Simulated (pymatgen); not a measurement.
# K₃InP₂: X-ray and neutron lines compared

K₃InP₂ (space group Ibam, No. 72), with a = 7.677 Å, b = 14.522 Å and c = 6.800 Å (computed by DFT). Both patterns were computed from this one structure by kinematic theory, for Cu Kα₁ radiation (1.5406 Å) and neutrons of 1.494 Å (nuclear scattering alone). The axis Q = 4π sin θ/λ doesn’t depend on the wavelength, so lines of the same planes stand at the same place.

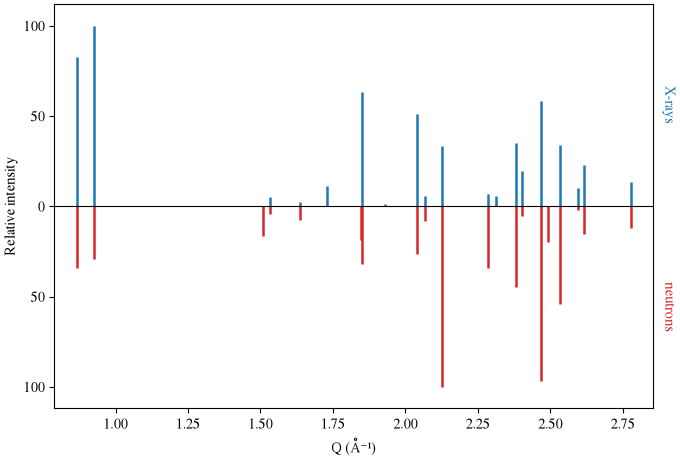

In the range that both cover, (110) (d = 6.787 Å) is the strongest line with X-rays and (141) (d = 2.956 Å) with neutrons. (141) goes from 33 % with X-rays to 100 % with neutrons. (110) goes from 100 % with X-rays to 29 % with neutrons. X-rays scatter from electrons, so In with 49 of them outweighs P with 15, and the atoms' scattering falls off towards high Q. Neutrons scatter from nuclei, without such a fall-off, and with scattering lengths that have nothing to do with the number of electrons: 4.1 fm for In, 3.7 fm for K and 5.1 fm for P. Both patterns are scaled to their strongest line in the range shown; lines under about 1 % are missing. Whether K₃InP₂ takes this structure at room conditions isn't tested here.

Run times and hardware (pymatgen, K3InP2), all on 1 thread of Arm Neoverse V2, shared host:

| run | wall time |
| --- | --- |
| X-ray powder pattern | 1.3 s |
| neutron powder pattern | 1.4 s |
